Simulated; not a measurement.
# SiC: vibrational heat capacity

Moissanite 3C (SiC), cubic, space group F4̄3m (No. 216); a = 4.329 Å. The phonons behind the curve were computed with LDA by linear response on a 4 × 4 × 4 mesh of wavevectors (a plane-wave cutoff of 420 eV and 12 × 12 × 12 k-points), at the computed lattice constants.

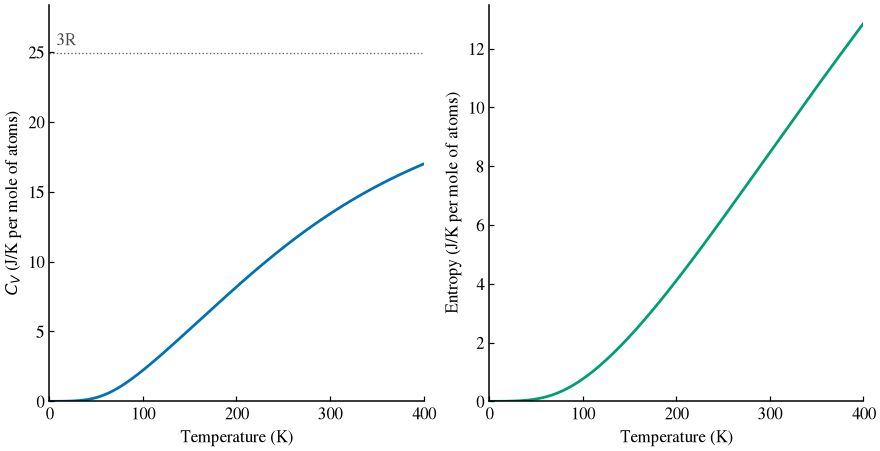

At 300 K the heat capacity is 13.4 J/K per mole of atoms, 54 % of the classical 3R = 24.9. It passes half of the classical value at 279 K. The highest phonon frequency is 973 cm⁻¹, which corresponds to 1400 K: far below that temperature the stiffest modes are hardly excited. The vibrational entropy at 300 K is 8.4 J/K per mole of atoms. The calculation is harmonic and at constant volume, so a measured heat capacity at constant pressure lies somewhat higher at high temperature.

The run (DFPT phonons, LDA, SiC, 2 atoms, k-mesh 12×12×12, cutoff 420 eV, q-mesh 4×4×4) took 37 s on 4 threads of Arm Neoverse V2, shared host.
